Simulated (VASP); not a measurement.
# Bi₂Se₃: what the fields show

```
Bi Se
1.0
     4.14405    0.00000    0.00000
    -2.07202    3.58885    0.00000
     0.00000    0.00000   28.45634
Bi Se
6 9
Direct
  0.33333 0.66667 0.06754
  0.00000 0.00000 0.40087
  0.66667 0.33333 0.73420
  0.33333 0.66667 0.26580
  0.00000 0.00000 0.59913
  0.66667 0.33333 0.93246
  0.00000 0.00000 0.00000
  0.66667 0.33333 0.33333
  0.33333 0.66667 0.66667
  0.00000 0.00000 0.21054
  0.66667 0.33333 0.54387
  0.33333 0.66667 0.87720
  0.66667 0.33333 0.12280
  0.33333 0.66667 0.45613
  0.00000 0.00000 0.78946
```

Space group R-3m.

Level of theory: Kohn-Sham DFT of a periodic cell, PBE with D3(BJ), VASP PAW PBE potentials, recommended in VASP 6.6.1.

The density is the valence pseudo-density of a PAW calculation; it isn't the true density close to the nuclei.

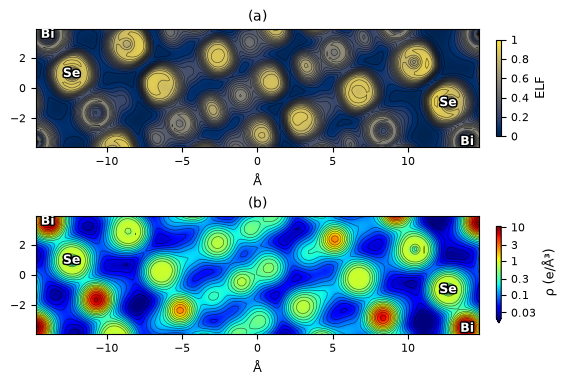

Figure 1. (a) ELF; (b) valence electron density on the (111) plane of the conventional cell.

Read the bonding off the picture.

Atoms in the plane: Bi and Se. Atoms just off the plane (Bi, 0.3 Å away and Se, 0.3 Å away) can leave unmarked features too. Bi–Se (2.86 Å): ρ is about 0.33 e/Å³ halfway; the ELF is about 0.45 at the midpoint and 0.35 at its lowest between the atoms. Bi–Se (3.07 Å): ρ is about 0.22 e/Å³ halfway; the ELF is about 0.30 at the midpoint. Between the atoms the lowest density in this plane is 0.01 e/Å³. The ELF also peaks beside Se, away from the bonds: lone-pair regions.

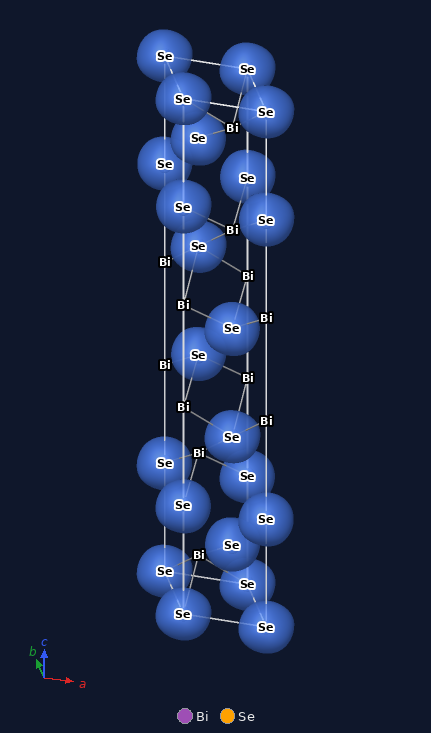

Figure 2. Isosurface of the ELF at 0.65 (blue), seen at an oblique angle. Core shells and regions of very low density are left out. Sticks mark near contacts.

Describe the localisation domains.

The ELF exceeds this value in nine regions wrapped around Se (the valence shell of each), counted in one cell of 15 atoms. Any copies at cell faces, edges or corners count once.

Time and hardware: the PBE+D3(BJ) single point behind this (5 atoms in its input) took 44 min of wall time on one MPI rank of Intel Xeon Platinum 8259CL (Skylake/Cascade Lake). Launch command: `mpirun -np 1 vasp_std > vasp.out`. The host was shared, so the time is rough.
